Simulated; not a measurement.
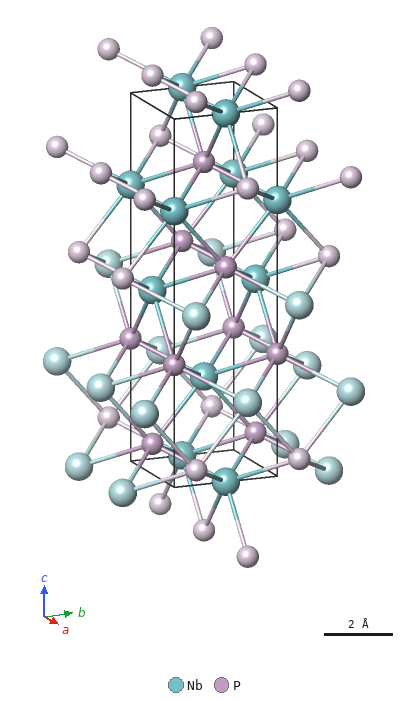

Fig. 1: The input geometry (ball-and-stick view of the cell 2 times as large as that of the calculation, set on its symmetry axes, seen slightly off an axis; neighbours outside the cell are drawn fainter). An atom can appear more than once, as a periodic image. Near neighbours in the periodic cell (some may lie outside the picture): Nb has 6 P at 2.52 Å; P has 6 Nb at 2.52 Å.

**Single-point calculation of NbP**

System: NbP (I4₁md, 4 atoms in the cell).
Method: DFT PBEsol, scalar-relativistic, plane waves, PAW, no spin polarisation.

The structure derives from a Materials Project entry.

## Input
```yaml
crystal:
  lattice:
    - [-1.6601250185, 1.6601250185, 5.6451939413]
    - [1.6601250185, -1.6601250185, 5.6451939413]
    - [1.6601250185, 1.6601250185, -5.6451939413]
  atoms:
    - { symbol: Nb, position: [0.750187449, 0.750187449, 0.0] }
    - { symbol: Nb, position: [0.500187449, 0.000187449, 0.5] }
    - { symbol: P, position: [0.332441126, 0.332441126, 0.0] }
    - { symbol: P, position: [0.082441126, 0.582441126, 0.5] }
basis:
  ecutwfc: 420
kpoints:
  mp_grid: { grid: [22, 22, 22] }
hamiltonian:
  xc: pbesol
scf:
  occupations: { method: gaussian, width: 0.15 }
output:
  forces: true
  stress: true
  eigenvalues: true
  write_density: true
  write_potential: true
  elf: true
  volumetric_format: npy
```

Command:
```bash
dft run input.yaml --threads 1 --pin off --max-ram 2560MiB --backend cpu --events-out ev --progress --plain --runs-dir out
```

## Output
```
basis.fft_grid_basis auto: the FFT boxes are laid along the combinations [[1, -1, 0], [0, 1, 0], [1, 0, 1]] of the cell's own vectors, 4.696, 6.114 and 3.320 Å long. The dense box has 32×45×24 points. Along the cell's own vectors, as sized, it would have 45×45×45, 2.64 times as many. Of the 8 symmetry operations that the crystal satisfies within crystal.symmetry.tolerance (time reversal apart; of a slab, those that keep its plane) the dense box along the cell's own vectors carries 8, and the one as laid loses 7 of those. basis.fft_grid_basis: typed keeps the cell's own vectors: state it where this run's energies or levels are differenced outside the engine with another run's, or held beside a run that keeps those vectors. Those combinations have planes normal to reciprocal vector 3, as the cell's own vectors have. Each planar average written beside output.write_density, output.write_potential has a row for each plane of the box: 24. The volumetric files lie along those combinations, not along the cell's own vectors: a cube or XSF file states them, and fields.json those of NumPy files.
Engine: dft, aarch64-unknown-linux-gnu
Pseudopotentials: kind: paw
Pseudopotential: Nb, paw, valence charge 13, recommended cutoff 420 eV (normal), Nb.paw
Pseudopotential: P, paw, valence charge 5, recommended cutoff 420 eV (normal), P.paw
Functional definition: PBEsol
  exchange = pbesol_x
  correlation = pbesol_c
Crystal: 4 atoms, lattice volume = 62.233 Å³
Basis set: ecut = 420 eV, 1215 PW (Γ), FFT grids on a1−a2, a2, a1+a3, exchange–correlation on 64×90×48 points (8 copies of the dense FFT grid, shifted against one another)
Bands: 22, of which v1, the nominal top of the filled ones, is band 18 counted from 1 (17 counted from 0)
Symmetry: 8 space group operations
Space group: I41md (ITA 109), of the structure as read, at distance tolerance 4.0e-5 Å
k-points: 834 of 10648 (time reversal used)
Non-local potential: Nb, projectors of the file, l = 0: 3, l = 1: 2, l = 2: 2, l = 3: 1
Non-local potential: P, projectors of the file, l = 0: 2, l = 1: 2, l = 2: 2
PAW form: soft (Blöchl's): semilocal exchange-correlation on the pseudo side does not see the compensation charge
PAW frozen core: Nb, regenerated for the run's functional, and the local potential with it (the file was generated under x = pbe(κ = 0.804, μ = 0.2195149727645171), c = pbe(β = 0.06672455060314922))
PAW frozen core: P, regenerated for the run's functional, and the local potential with it (the file was generated under x = pbe(κ = 0.804, μ = 0.2195149727645171), c = pbe(β = 0.06672455060314922))
PAW one-centre angular grid: Nb, 590 points (default); XC on 64 Gauss nodes
PAW one-centre angular grid: P, 110 points (default); XC on 64 Gauss nodes
Initial density: superposition of atomic densities (neutral atoms: chi_scale 0, normalization atom), corrected by the library's trained network
Initial wavefunctions: pseudopotential atomic-orbital guess
Functional: x = pbesol(κ = 0.804, μ = 0.12345679012345678), c = pbesol(β = 0.046)
SCF iter   1: F=—  HF=-10475.418056 eV  |F-HF|=—  |Δ(HF+E_count)|=         —  Δρ=8.39e-3  dr2=2.64e-2  ethr=1.77e-3  ⟨swp⟩=5.1  Hψ=88296  notcnv=0
preconditioner: auto → Kerker (q_TF=auto, 2.490 Å⁻¹)  [metal: Δε(μ)=0.005 eV  Ē_g=6.674 eV  σ=0.150 eV  W_gap=0.02  n_scr=12 (ndim 8)  ℏωp=21.1 eV  f_vac=0.000  D(μ)=0.37/eV (n_scr^D=0)]
SCF iter   2: F=—  HF=-10475.414815 eV  |F-HF|=—  |Δ(HF+E_count)|=   3.24e-3  Δρ=4.73e-3  dr2=8.23e-3  ethr=7.34e-5  ⟨swp⟩=1.0  Hψ=25020  notcnv=0
SCF iter   3: F=—  HF=-10475.413732 eV  |F-HF|=—  |Δ(HF+E_count)|=   1.08e-3  Δρ=6.37e-4  dr2=2.71e-4  ethr=2.29e-5  ⟨swp⟩=2.8  Hψ=29452  notcnv=0
SCF iter   4: F=—  HF=-10475.413669 eV  |F-HF|=—  |Δ(HF+E_count)|=   6.21e-5  Δρ=1.18e-4  dr2=7.95e-6  ethr=7.53e-7  ⟨swp⟩=2.3  Hψ=24668  notcnv=0
SCF iter   5: F=—  HF=-10475.413667 eV  |F-HF|=—  |Δ(HF+E_count)|=   2.49e-6  Δρ=1.97e-5  dr2=2.42e-7  ethr=2.21e-8  ⟨swp⟩=2.3  Hψ=26340  notcnv=0
SCF iter   6: F=-10475.413667 eV  HF=-10475.413667 eV  |F-HF|=1.06e-9  |Δ(HF+E_count)|=   2.50e-8  Δρ=4.16e-6  dr2=8.70e-9  ethr=2.78e-10  ⟨swp⟩=8.5  Hψ=122107  notcnv=0
SCF 1 converged in 6 iterations: F = -10475.413667 eV  dr2 = 8.70e-9
  greatest PAW one-centre occupation: 0.998 electrons in one spin orbital (limit 2), on the Nb atom at site 1 (counted from 0), in its partial waves of l = 0
SCF converged after 6 iterations
Free energy (F): -10475.413667 eV
Harris-Foulkes:  -10475.413667 eV  (|F-HF|=1.06e-9)
Internal energy: -10475.409332 eV  (E = F + TS)
E sigma→0 (E₀):  -10475.411499 eV
Entropy (-TS):   -0.004335 eV (-1.084 meV/atom)
Fermi energy:    15.350251 eV
--- Per-component energies (eV) ---
  E_band       = -128.119010
  E_kinetic    = 937.357332
  E_local      = -1688.629616  (includes V_loc(G=0)·N_el)
  E_nonlocal   = 309.037445
  E_hartree    = 549.383118
  E_xc         = -475.689500
  E_vxc        = -552.609648  (∫ρ·V_xc dr)
  E_paw        = -7143.431745  (= ΣΔE_a)
  E_vpaw       = -232.040002  (= ΣTr[D̂ρ^β])
  E_aug_tail   = 0.000021  (compensation charges beyond the density's cutoff)
  E_ewald      = -2963.905996
  E_core_change = 0.469610  (= ΣΔE_core)
  E_smearing   = -0.004335  (= −TS)
  E_closure    = -0.000000  (closes the sum)
  Σ components = -10475.413667   (vs F -10475.413667, Δ=0.00e0)
--- Forces (eV/Å), atoms counted from 1 ---
  atom   1  Nb    -0.00000000     0.00000000    -0.00166013
  atom   2  Nb     0.00000000    -0.00000000    -0.00166013
  atom   3  P     -0.00000000     0.00000000     0.00166669
  atom   4  P      0.00000000    -0.00000000     0.00166669
  max |Σ_I F_I| component: 1.31e-5 eV/Å
--- Stress (GPa, compression-positive) ---
        0.008113       0.000000      -0.000000
        0.000000       0.008113      -0.000000
       -0.000000      -0.000000      -0.069193
  P = ⅓ Tr σ = -0.0177 GPa (-0.177 kbar)
--- Band table (eV; the first three rows and the last of 834) ---
  k-point 0: bands = ["-39.3624", "-39.3170", "-15.7195", "-15.4809", "-15.4809", "-15.3255", "-15.3255", "-15.2704", "2.4769", "5.0406", "9.0471", "12.2292", "13.0753", "13.0753", "13.1216", "13.5937", "13.9886", "13.9886", "16.1768", "17.0141", "18.1477", "18.6159"]
  k-point 1: bands = ["-39.3614", "-39.3164", "-15.7161", "-15.4876", "-15.4859", "-15.3325", "-15.3303", "-15.2694", "2.5363", "5.0606", "9.0735", "12.1351", "13.0161", "13.0955", "13.1130", "13.5150", "13.9635", "14.0432", "16.0810", "16.8701", "18.1232", "18.4345"]
  k-point 2: bands = ["-39.3583", "-39.3148", "-15.7065", "-15.5068", "-15.4999", "-15.3513", "-15.3443", "-15.2678", "2.7098", "5.1143", "9.1621", "11.8951", "12.8710", "12.9177", "12.9771", "13.4670", "14.0474", "14.1927", "15.8506", "16.4890", "18.1595", "18.1742"]
  k-point 833: bands = ["-39.3398", "-39.3398", "-15.4993", "-15.4993", "-15.4914", "-15.4914", "-15.3146", "-15.3146", "3.5157", "3.5157", "11.2839", "11.2839", "12.5416", "12.5416", "12.5759", "12.5759", "14.8632", "14.8632", "16.5661", "16.5661", "17.7926", "17.7926"]
```

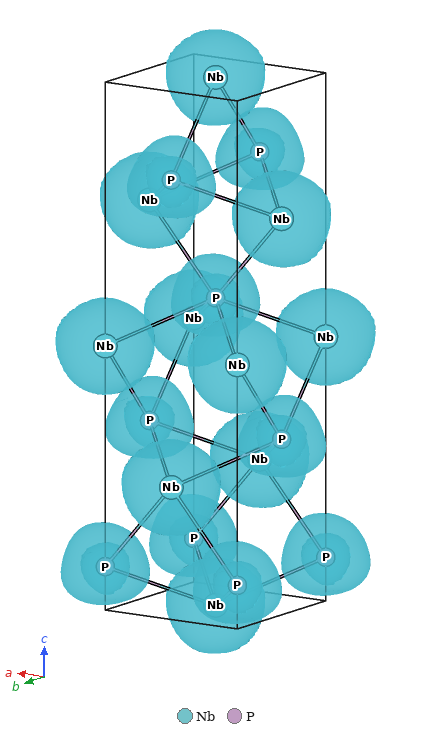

Fig. 2: Isosurface of the valence charge density (pseudo) at 0.6 e/Å³ (cyan), seen at an oblique angle. Sticks mark near contacts. The outline is the cell set on symmetry axes. At this value the density breaks into separate islands; it holds about 60 % of the electrons treated as valence (semicore included). It is pinched off along the Nb–P (2.52 Å) contacts. On the grid the lowest density along these lines, outside the cores, is 0.45 e/Å³ (Nb–P, 2.52 Å). The fields are those of the smooth PAW valence density.

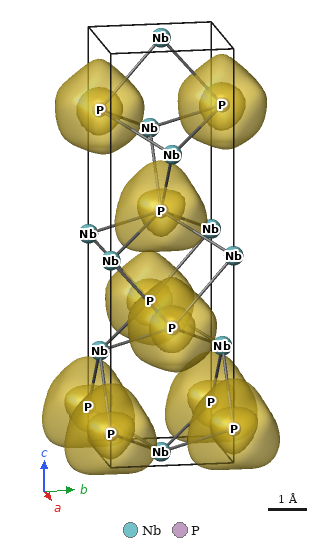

Fig. 3: Isosurface of the ELF at 0.6 (yellow), seen slightly off an axis. Core shells and regions of very low density are left out. Sticks mark near contacts. The outline is the cell set on symmetry axes. Along the contacts the grid gives the following. Nb–P (2.52 Å): the ELF is about 0.35 at the midpoint; a polar contact without a shared pair, in a metal.

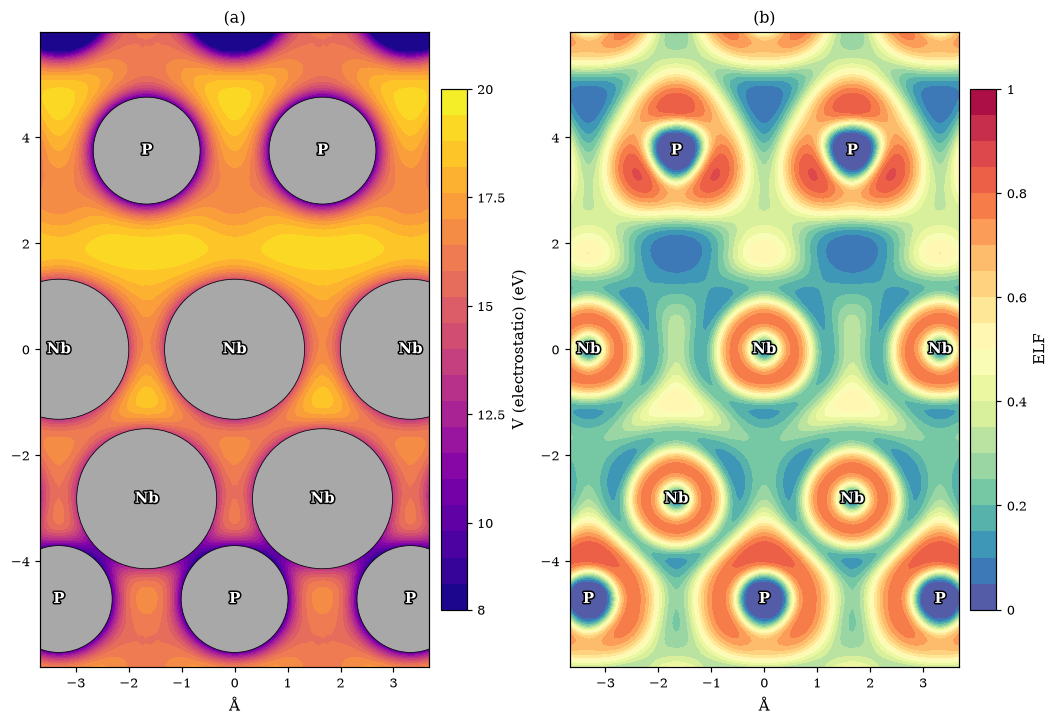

Fig. 4: (a) electrostatic potential (local pseudopotential plus Hartree) felt by an electron; (b) ELF on the (010) plane of the conventional cell. Grey discs, where drawn, cover atomic cores. The section cuts through Nb and P sites. Nb–P (2.52 Å): the ELF is about 0.35 at the midpoint; no shared pair; the contact is polar. The ELF has a maximum of about 0.55 in the space between the atoms. The strong features right at Nb lie inside the PAW spheres (semicore, d or f shells) and say nothing about bonding. Outside the cores the potential energy rises away from the atoms and is highest about 1.9 Å from the nearest atoms; outside the discs it spans about 11 eV, and its zero is arbitrary.

## Key numbers

```tsv
quantity	value
outcome	converged
space group (tolerance 0.01 Å)	I4₁md (109)
electrons treated	36
free energy	−10475.4137 eV
Fermi energy	15.350 eV
gap on the k-point mesh	none (metallic)
pressure	−0.02 GPa
largest force (length of the vector)	0.002 eV/Å
hardware	1 thread of Arm Neoverse V1, 24 GiB of memory available, shared host
wall time	3 min
peak memory	1.2 GiB
```
